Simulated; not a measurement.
# Mg2Ge (Fm-3m): modes against biaxial strain in the (001) plane, part 2 of 2

Aim: how do the optical modes of Mg2Ge (Fm-3m) shift and split under this strain?

DFT PBEsol, scalar-relativistic, plane waves, PAW; PAW set soft_1.

So far, highest optical mode at the zone centre (no LO-TO term) (cm⁻¹): step 4 (zone-centre response at rest) 255.

The database entry behind the starting cell differs from later determinations by our own check (0.1 to 0.3 % short, probably kX units), so it need not match the best structure at ambient conditions.

## (5) A member of the series: biaxial strain of +4 % in the (001) plane

The cell takes a biaxial strain of +4 % in the (001) plane. The strained lengths are held, while the rest of the cell and the atoms relax.

input.yaml

```yaml
crystal:
  lattice:
    - [0.0, 3.3092263729, 3.1463705814]
    - [3.3092263729, 0.0, 3.1463705814]
    - [3.3092263729, 3.3092263729, 0.0]
  atoms:
    - { symbol: Mg, position: [0.25, 0.25, 0.25] }
    - { symbol: Mg, position: [0.75, 0.75, 0.75] }
    - { symbol: Ge, position: [0.0, 0.0, 0.0] }
  conventional_axes: [[-1, 1, 1], [1, -1, 1], [1, 1, -1]]
kpoints:
  mp_grid: { grid: [12, 12, 12] }
hamiltonian:
  xc: pbesol
  pseudopotentials: { kind: paw, paw: { folder: soft_1 }, xc_functional: pbe }
scf:
  occupations: { method: gaussian, width: 0.01 }
output:
  forces: true
  stress: true
  eigenvalues: true
relax:
  adjacent_minimum: "off"
  f_tol: 0.001
  max_steps: 60
  cell: { stress_tol: 0.01, fix: [a, b, gamma] }
```

The run is started by

```
$ dft run input.yaml --threads 4 --pin off --max-ram 10240MiB --backend cpu --events-out ev --progress --plain --runs-dir out
```

Numbers of over 12 decimals in the logs are rounded to 6 here.

Log:

```text
[...]
Crystal: 3 atoms, lattice volume = 68.912 Å³
Basis set: ecut = 420 eV, 1355 PW (Γ), exchange–correlation on 64×64×64 points (8 copies of the dense FFT grid, shifted against one another)
Bands: 21, of which v1, the nominal top of the filled ones, is band 17 counted from 1 (16 counted from 0)
Symmetry: 16 space group operations
[...]
k-points: 163 of 1728
[...]
--- Relaxed structure (3 steps of the walk, 3 accepted, 1 SCFs on fresh bases) ---
[...]
cell:  # Å, volume = 68.6786 Å³
    - [0.0, 3.3092263729, 3.135728]
    - [3.3092263729, 0.0, 3.135728]
    - [3.3092263729, 3.3092263729, 0.0]
  atoms:
    - { symbol: Mg, position: [0.250000, 0.250000, 0.250000] }
    - { symbol: Mg, position: [0.75, 0.75, 0.75] }
    - { symbol: Ge, position: [0, 0, 0] }
[key lines of the parts left out:]
SCF converged after 5 iterations
Free energy (F): -8078.389179 eV
Fermi energy:    6.321369 eV
P = ⅓ Tr σ = -2.8893 GPa (-28.893 kbar)
```

Wall time 6.5 s (4 threads of AMD EPYC 9R14 (Zen 4), shared host); peak memory 0.61 GiB.

The steps of the relaxation:

| step | energy less that of the first step (eV) | largest force component (eV/Å) | pressure (GPa) | volume (Å³) |
| --- | --- | --- | --- | --- |
| 1 | 0.0000 | 0.0000 | -3.03 | 68.91 |
| 2 | -0.0002 | 0.0000 | -2.86 | 68.63 |
| 3 | -0.0003 | 0.0000 | -2.89 | 68.68 |
| 4* | -0.0002 | 0.0000 | -2.89 | 68.68 |

Relaxation steps marked * repeat the geometry before them on a plane-wave basis chosen anew for their cell, so energy and pressure can jump there.

The run keeps the 16 symmetry operations that it works with, so distortions that break them were not tested.

| conventional cell, symmetrised | before | after | change |
| --- | --- | --- | --- |
| a (Å) | 4.680 | 4.680 | +0.0 % |
| b (Å) | 4.680 | 4.680 | +0.0 % |
| c (Å) | 6.293 | 6.271 | -0.3 % |
| volume (Å³/atom) | 22.97 | 22.89 | -0.3 % |

The relaxed structure:

```
Mg Ge
1.0
     0.00000    3.30923    3.13573
     3.30923    0.00000    3.13573
     3.30923    3.30923    0.00000
Mg Ge
2 1
Direct
  0.25000 0.25000 0.25000
  0.75000 0.75000 0.75000
  0.00000 0.00000 0.00000
```

Numbers from this step:

```
pressure          : -2.889 GPa
volume per atom   : 22.89 Å³
gap on the k-mesh : 0 eV
```

The forces vanish by symmetry.

The cell shrank by 0.3 % in volume.

## (6) Modes of this member: biaxial strain of +4 % in the (001) plane

The zone-centre modes follow for biaxial strain of +4 % in the (001) plane.

input.yaml, the sections that differ from step 5:

```yaml
crystal:
  lattice:
    - [0.0, 3.3092263729, 3.135727775]
    - [3.3092263729, 0.0, 3.135727775]
    - [3.3092263729, 3.3092263729, 0.0]
  atoms:
    - { symbol: Mg, position: [0.25, 0.25, 0.25] }
    - { symbol: Mg, position: [0.75, 0.75, 0.75] }
    - { symbol: Ge, position: [0.0, 0.0, 0.0] }
output:
  eigenvalues: true
phonons:
  method: dfpt
# kpoints, hamiltonian, scf: as in step 5
# relax: removed
```

Log:

```text
[...]
Crystal: 3 atoms, lattice volume = 68.679 Å³
Basis set: ecut = 420 eV, 1355 PW (Γ), exchange–correlation on 64×64×64 points (8 copies of the dense FFT grid, shifted against one another)
Bands: 21, of which v1, the nominal top of the filled ones, is band 17 counted from 1 (16 counted from 0)
Symmetry: 16 space group operations
k-points: 280 of 1728 (irreducible under 4 space group operations, time reversal used)
[...]
SCF iter   1: F=—  HF=-8078.467804 eV  |F-HF|=—  |Δ(HF+E_count)|=         —  Δρ=3.10e-2  dr2=5.35e-1  ethr=3.10e-3  ⟨swp⟩=6.1  Hψ=26284  notcnv=0
[...]
SCF iter   9: F=-8078.389179 eV  HF=-8078.389179 eV  |F-HF|=2.73e-12  |Δ(HF+E_count)|=  2.73e-12  Δρ=1.77e-8  dr2=1.31e-13  ethr=1.00e-12  ⟨swp⟩=6.0  Hψ=25034  notcnv=0
SCF 1 converged in 9 iterations: F = -8078.389179 eV  dr2 = 1.31e-13
[...]
DFPT response loops at Γ: preconditioner auto → Kerker (q_TF=auto, 2.427 Å⁻¹) (partly filled bands, converged f_vac=0.026); β = 1.00, the filter's whole step (`scf.mixing.beta` (0.50) is not read by the response loops under this deck's `scf.mixing.preconditioner`; to damp them name `kerker` or `kerker_dos`, under which they read `scf.mixing.beta`, and type it under 1.00, their step now; both keys bind the ground state too); Broyden in place of MSR1
SCF converged after 9 iterations
Free energy (F): -8078.389179 eV
[...]
Internal energy: -8078.389179 eV  (E = F + TS)
E sigma→0 (E₀):  -8078.389179 eV
Fermi energy:    6.321369 eV
[...]
--- Band table (eV; the first three rows and the last of 280) ---
  k-point 0: bands = [... 13 lower, -3.2458, 6.2036, 6.2036, 6.4244, 6.9380, 8.7831, 9.1029, 9.1029]
  k-point 1: bands = [... 13 lower, -3.1911, 5.4472, 6.1218, 6.2911, 7.4934, 8.8943, 9.2284, 9.2387]
  k-point 2: bands = [... 13 lower, -3.0318, 4.3592, 5.9307, 6.1353, 7.6173, 9.2709, 9.4224, 9.8289]
  k-point 279: bands = [... 13 lower, -1.6144, 2.1696, 4.1607, 4.1607, 6.2788, 6.3481, 13.7134, 13.7134]
[...]
ASR residual: 9.463e-6 → 0.000e0 eV/Å²; symmetrization residual: 6.457e-6 eV/Å²
  ASR residual per site (eV/Å²): 9.46e-6 9.46e-6 7.19e-6
  Γ frequencies (cm⁻¹): 0.00 0.00 0.00 189.93 189.93 190.68 217.53 217.53 264.44
[...]
```

Run time: 30 s. Hardware: 4 threads; peak memory 1.4 GiB.

This step gave:

- sum-rule residual before enforcement: 9.46e-6 eV/Å²
- point group: 4/mmm
- highest optical mode at the zone centre (no LO-TO term): 264.4 cm⁻¹
- lowest optical zone-centre mode: 189.9 cm⁻¹

Without the LO-TO term. Patterns of degenerate modes are one choice out of their space. The modes at Γ (shares of kinetic energy by element, %):

| mode | frequency (cm⁻¹) | symmetry | Mg % | Ge % |
| --- | --- | --- | --- | --- |
| 1 | 0.0 | acoustic | 40 | 60 |
| 2 | 0.0 | acoustic | 40 | 60 |
| 3 | 0.0 | acoustic | 40 | 60 |
| 4 | 189.9 | Eu | 60 | 40 |
| 5 | 189.9 | Eu | 60 | 40 |
| 6 | 190.7 | A2u | 60 | 40 |
| 7 | 217.5 | Eg | 100 | 0 |
| 8 | 217.5 | Eg | 100 | 0 |
| 9 | 264.4 | B1g | 100 | 0 |

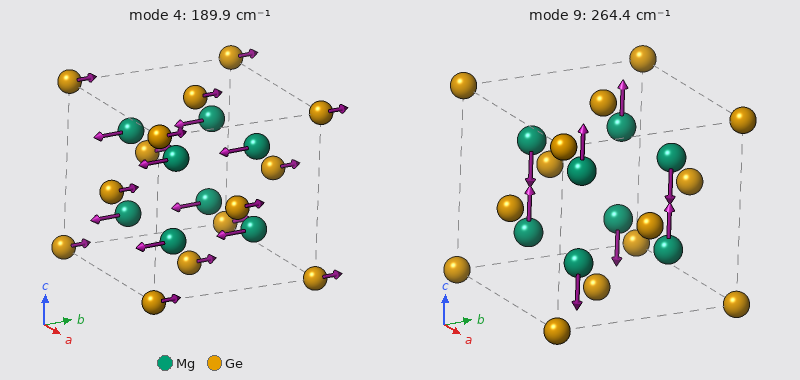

Displacement patterns of modes 4 and 9 at Γ; arrows are exaggerated. Some periodic images of atoms are drawn too.

The lowest optical mode is real, 190 cm⁻¹, and the highest lies at 264.4 cm⁻¹.

For the highest optical mode at the zone centre (no LO-TO term), step 4 gave 255 cm⁻¹; this run, with strain 4 %, gives 264 cm⁻¹ (+4 %).

## (7) Relaxation of a member: biaxial strain of -4 % in the (001) plane

The cell takes a biaxial strain of -4 % in the (001) plane. The strained lengths are held, while the rest of the cell and the atoms relax.

input.yaml, the sections that differ from step 6:

```yaml
crystal:
  lattice:
    - [0.0, 3.0546704977, 3.2226519108]
    - [3.0546704977, 0.0, 3.2226519108]
    - [3.0546704977, 3.0546704977, 0.0]
  atoms:
    - { symbol: Mg, position: [0.25, 0.25, 0.25] }
    - { symbol: Mg, position: [0.75, 0.75, 0.75] }
    - { symbol: Ge, position: [0.0, 0.0, 0.0] }
  conventional_axes: [[-1, 1, 1], [1, -1, 1], [1, 1, -1]]
output:
  forces: true
  stress: true
  eigenvalues: true
relax:
  adjacent_minimum: "off"
  f_tol: 0.001
  max_steps: 60
  cell: { stress_tol: 0.01, fix: [a, b, gamma] }
# kpoints, hamiltonian, scf: as in step 6
# phonons: removed
```

Log:

```text
[...]
Crystal: 3 atoms, lattice volume = 60.141 Å³
Basis set: ecut = 420 eV, 1179 PW (Γ), exchange–correlation on 60×60×60 points (8 copies of the dense FFT grid, shifted against one another)
Bands: 21, of which v1, the nominal top of the filled ones, is band 17 counted from 1 (16 counted from 0)
Symmetry: 16 space group operations
[...]
k-points: 163 of 1728
[...]
k-point 162: bands = [... 13 lower, -0.8166, 2.4623, 5.6099, 5.6099, 7.6765, 8.6208, 15.9115, 15.9115]
--- Relaxed structure (3 steps of the walk, 3 accepted, 1 SCFs on fresh bases) ---
[...]
cell:  # Å, volume = 60.4117 Å³
    - [0.0, 3.0546704977, 3.237148]
    - [3.0546704977, 0, 3.237148]
    - [3.0546704977, 3.0546704977, 0]
  atoms:
    - { symbol: Mg, position: [0.25, 0.25, 0.25] }
    - { symbol: Mg, position: [0.75, 0.75, 0.75] }
    - { symbol: Ge, position: [0, 0, 0] }
[key lines of the parts left out:]
SCF converged after 7 iterations
Free energy (F): -8078.375353 eV
Fermi energy:    7.582334 eV
P = ⅓ Tr σ = 3.9058 GPa (39.058 kbar)
```

Run time: 6.1 s. Hardware: 4 threads; peak memory 0.59 GiB.

The steps of the relaxation:

| step | energy less that of the first step (eV) | largest force component (eV/Å) | pressure (GPa) | volume (Å³) |
| --- | --- | --- | --- | --- |
| 1 | 0.0000 | 0.0000 | 4.21 | 60.14 |
| 2 | -0.0004 | 0.0000 | 3.81 | 60.50 |
| 3 | -0.0005 | 0.0000 | 3.91 | 60.41 |
| 4* | -0.0005 | 0.0000 | 3.91 | 60.41 |

Relaxation steps marked * repeat the geometry before them on a plane-wave basis chosen anew for their cell, so energy and pressure can jump there.

The run keeps the 16 symmetry operations that it works with, so distortions that break them were not tested.

| conventional cell, symmetrised | before | after | change |
| --- | --- | --- | --- |
| a (Å) | 4.320 | 4.320 | -0.0 % |
| b (Å) | 4.320 | 4.320 | -0.0 % |
| c (Å) | 6.445 | 6.474 | +0.4 % |
| volume (Å³/atom) | 20.05 | 20.14 | +0.4 % |

Final coordinates:

```cif
data_structure
_symmetry_space_group_name_H-M 'P 1'
_symmetry_Int_Tables_number 1
_cell_length_a 4.4509
_cell_length_b 4.4509
_cell_length_c 4.3200
_cell_angle_alpha 60.968
_cell_angle_beta 60.968
_cell_angle_gamma 58.064
_cell_volume 60.41
loop_
_atom_site_label
_atom_site_type_symbol
_atom_site_fract_x
_atom_site_fract_y
_atom_site_fract_z
_atom_site_occupancy
Mg1 Mg 0.25000 0.25000 0.25000 1
Mg2 Mg 0.75000 0.75000 0.75000 1
Ge3 Ge 0.00000 0.00000 0.00000 1
```

This step gave:

* pressure: 3.906 GPa
* volume per atom: 20.14 Å³

The forces vanish by symmetry.

The cell grew by 0.4 % in volume.

## (8) Zone-centre modes of the member: biaxial strain of -4 % in the (001) plane

The zone-centre modes follow for biaxial strain of -4 % in the (001) plane.

input.yaml, the sections that differ from step 7:

```yaml
crystal:
  lattice:
    - [0.0, 3.0546704977, 3.2371476404]
    - [3.0546704977, 0.0, 3.2371476404]
    - [3.0546704977, 3.0546704977, 0.0]
  atoms:
    - { symbol: Mg, position: [0.25, 0.25, 0.25] }
    - { symbol: Mg, position: [0.75, 0.75, 0.75] }
    - { symbol: Ge, position: [0.0, 0.0, 0.0] }
output:
  eigenvalues: true
phonons:
  method: dfpt
# kpoints, hamiltonian, scf: as in step 7
# relax: removed
```

Log:

```text
[...]
Crystal: 3 atoms, lattice volume = 60.412 Å³
Basis set: ecut = 420 eV, 1187 PW (Γ), exchange–correlation on 60×60×60 points (8 copies of the dense FFT grid, shifted against one another)
Bands: 21, of which v1, the nominal top of the filled ones, is band 17 counted from 1 (16 counted from 0)
Symmetry: 16 space group operations
k-points: 280 of 1728 (irreducible under 4 space group operations, time reversal used)
[...]
k-point 2: bands = [... 13 lower, -2.3470, 5.5250, 7.0943, 7.3600, 9.3432, 10.8348, 10.8771, 11.5788]
  k-point 279: bands = [... 13 lower, -0.8166, 2.4623, 5.6099, 5.6099, 7.6765, 8.6208, 15.9115, 15.9115]
[...]
ASR residual: 3.120e-5 → 0.000e0 eV/Å²; symmetrization residual: 1.227e-6 eV/Å²
  ASR residual per site (eV/Å²): 3.12e-5 3.12e-5 5.56e-6
  Γ frequencies (cm⁻¹): 0.00 0.00 0.00 231.00 237.91 237.91 243.03 293.67 293.67
[...]
[key lines of the parts left out:]
SCF converged after 9 iterations
Free energy (F): -8078.375353 eV
Fermi energy:    7.582335 eV
```

Wall time 28 s (4 threads); peak memory 1.3 GiB.

Numbers from this step:

```yaml
sum_rule_residual_before_enforcement: 3.12e-5 eV/Å²
highest_optical_mode_at_the_zone_centre_no_lo_to_term: 293.7 cm⁻¹
lowest_optical_zone_centre_mode: 231 cm⁻¹
```

Without the LO-TO term. Patterns of degenerate modes are one choice out of their space. The modes at Γ (shares of kinetic energy by element, %):

| mode | frequency (cm⁻¹) | symmetry | Mg % | Ge % |
| --- | --- | --- | --- | --- |
| 1 | 0.0 | acoustic | 40 | 60 |
| 2 | 0.0 | acoustic | 40 | 60 |
| 3 | 0.0 | acoustic | 40 | 60 |
| 4 | 231.0 | B1g | 100 | 0 |
| 5 | 237.9 | Eu | 60 | 40 |
| 6 | 237.9 | Eu | 60 | 40 |
| 7 | 243.0 | A2u | 60 | 40 |
| 8 | 293.7 | Eg | 100 | 0 |
| 9 | 293.7 | Eg | 100 | 0 |

The lowest optical mode is real, 231 cm⁻¹, and the highest lies at 293.7 cm⁻¹.

Between step 4 and this run (strain -4 %) the value for the highest optical mode at the zone centre (no LO-TO term) moves from 255 cm⁻¹ to 294 cm⁻¹ (+15 %).

## (9) The series together

The members are set side by side, also those not shown above.

Stress is positive in compression; energies are extrapolated to zero smearing, and E0 is that at rest; the edges not held and the atoms are relaxed in each cell; all runs use 12×12×12 k points and Gaussian smearing of 0.01 eV. State of the crystal along the series:

| strain (%) | in-plane stress (GPa) | free strain along [001] (%) | E - E0 (meV/atom) | gap on mesh (eV) |
| --- | --- | --- | --- | --- |
| -4 | 5.86 | 1.735 | 29.45 | 0 |
| -3 | 4.231 | 1.279 | 16.22 | 0 |
| -2 | 2.713 | 0.8408 | 7.075 | 0 |
| -1 | 1.317 | 0.4102 | 1.743 | 0.02654 |
| 0 | 0.005096 | 0 | 0 | 0.08256 |
| 1 | -1.213 | -0.3836 | 1.65 | 0.01934 |
| 2 | -2.334 | -0.7659 | 6.467 | 0 |
| 3 | -3.375 | -1.118 | 14.26 | 0 |
| 4 | -4.334 | -1.453 | 24.84 | 0 |

Optical modes are counted from below at rest and tracked from member to member by their patterns, and modes that stay within 0.3 cm⁻¹ of each other stand once; labels, where given, are those at rest, then, where named, those of the strained cell; the edges not held and the atoms are relaxed in each cell; all runs use 12×12×12 k points and Gaussian smearing of 0.01 eV. Optical modes along the series:

| strain (%) | optical mode 1 T1u to A2u single part (cm⁻¹) | optical mode 2 T1u to Eu pair part (cm⁻¹) | optical mode 3 T2g to Eg pair part (cm⁻¹) | optical mode 4 T2g single part (cm⁻¹) |
| --- | --- | --- | --- | --- |
| -4 | 243 | 237.9 | 293.7 | 231 |
| -3 | 236.1 | 232.8 | 283.7 | 238.1 |
| -2 | 229.2 | 227.4 | 273.7 | 245.4 |
| -1 | 222.4 | 221.7 | 264.9 | 251.7 |
| 0 | 215.8 | 215.8 | 255.4 | 255.4 |
| 1 | 209.3 | 209.6 | 245.8 | 258.1 |
| 2 | 203 | 203.4 | 235.8 | 260.6 |
| 3 | 196.8 | 196.8 | 226.7 | 262.9 |
| 4 | 190.7 | 189.9 | 217.5 | 264.4 |

Value and slope at zero strain of a cubic (a lower polynomial where under five rows exist) through the rows within 2 % of rest. Slopes at rest:

| mode | frequency (cm⁻¹) | shift per percent of strain (cm⁻¹) | shift per GPa of compressive stress (cm⁻¹) |
| --- | --- | --- | --- |
| optical mode 1 T1u to A2u single part | 215.8 | -6.55 | 5.17 |
| optical mode 2 T1u to Eu pair part | 215.8 | -6.03 | 4.77 |
| optical mode 3 T2g to Eg pair part | 255.5 | -9.54 | 7.54 |
| optical mode 4 T2g single part | 255.5 | 3.05 | -2.41 |

## (10) Outcome

```json
{"members": "9", "highest optical mode at the zone centre (no LO-TO term), at rest": "255.4 cm⁻¹", "biaxial modulus in the (001) plane": "127 GPa", "optical mode 1 T1u to A2u single part, shift per percent": "-6.55 cm⁻¹", "optical mode 2 T1u to Eu pair part, shift per percent": "-6.03 cm⁻¹", "optical mode 3 T2g to Eg pair part, shift per percent": "-9.54 cm⁻¹", "optical mode 4 T2g single part, shift per percent": "3.05 cm⁻¹"}
```

The stress changes by 1.27 GPa for each percent, a biaxial modulus of 127 GPa in the (001) plane. For each percent the free edge responds with -0.40 %. The strain lowers the symmetry: the level at 255.4 cm⁻¹ splits, into 293.7 and 231.0 cm⁻¹ at -4 %. Within 2 % of rest optical mode 4 T2g single part bends away from a straight line, so a single slope holds only near rest. The fastest shift in the table of slopes is -9.5 cm⁻¹ for each percent (optical mode 3 T2g to Eg pair part), or 7.5 cm⁻¹ for each GPa of compressive stress. For small strain, the measured shift of a line that Raman or infrared light can see, divided by its slope, estimates the stress, if the state of stress is of this kind. These are harmonic frequencies at zero temperature: anharmonic shifts, linewidths and thermal expansion are left out. With no gap, or one that is small against the smearing, the frequencies hang on the k mesh and the smearing, most of all near Kohn anomalies. The PAW files were made for PBE; the program adapts parts of them to the functional of the run, but their partial waves stay those of PBE, an approximation that was not tested in this session. Only the zone centre was solved, so an instability at another wavevector cannot show here.

[Logs are printed without paths, hosts, clocks, repeated set-up lines and the standing remarks that a program may print on its own settings, such as how far it seeks lower states.]

[Hosts, paths, dates, database ids (printed as entryN), source tags and the programs' standing remarks are cut or masked in the printed files.]
